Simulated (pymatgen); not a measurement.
# KNiF₃ seen with X-rays and with neutrons

KNiF₃, cubic, space group Pm3̄m (No. 221), with a = 4.000 Å. The two patterns below are simulations from the same structure, for Cu Kα radiation (1.5418 Å) and neutrons of 2.0775 Å (without magnetic scattering). The axis d doesn’t depend on the wavelength, so lines of the same planes stand at the same place.

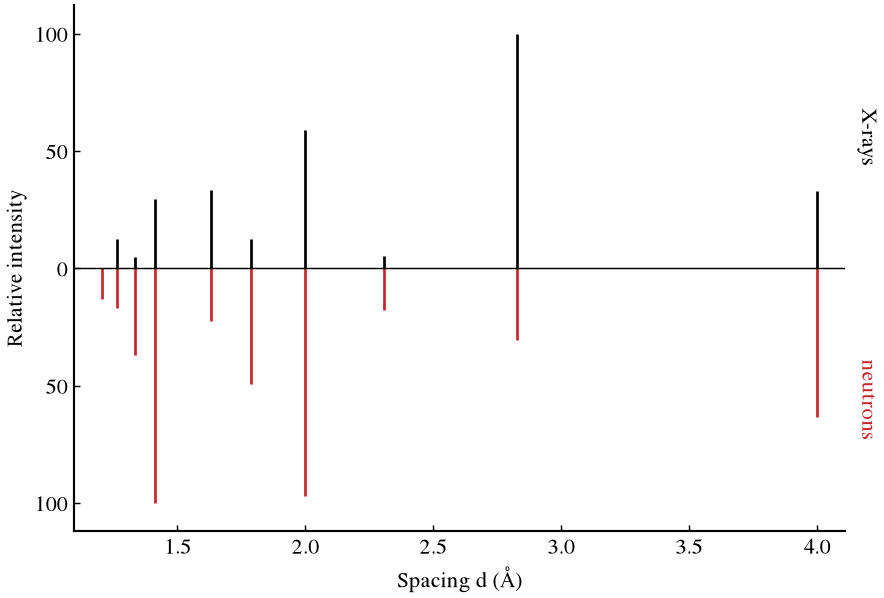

In the range that both cover, (110) (d = 2.828 Å) is the strongest line with X-rays and (220) (d = 1.414 Å) with neutrons. (220) goes from 29 % with X-rays to 100 % with neutrons. (110) goes from 100 % with X-rays to 30 % with neutrons. X-rays scatter from electrons, so Ni with 28 of them outweighs F with 9, and the atoms' scattering falls off towards small d. Neutrons scatter from nuclei, without such a fall-off, and with scattering lengths that have nothing to do with the number of electrons: 10.3 fm for Ni, 3.7 fm for K and 5.7 fm for F. The X-ray pattern was computed with B factors of 0.6 to 0.8 Å², the neutron pattern with B factors of 1.1 to 2.0 Å². Both patterns are scaled to their strongest line in the range shown; lines under about 1 % are missing.

What the underlying runs cost (pymatgen, KNiF3), all on 1 thread of Arm Neoverse V1, shared host:

| run | wall time |
| --- | --- |
| X-ray powder pattern | 1.5 s |
| neutron powder pattern | 1.5 s |
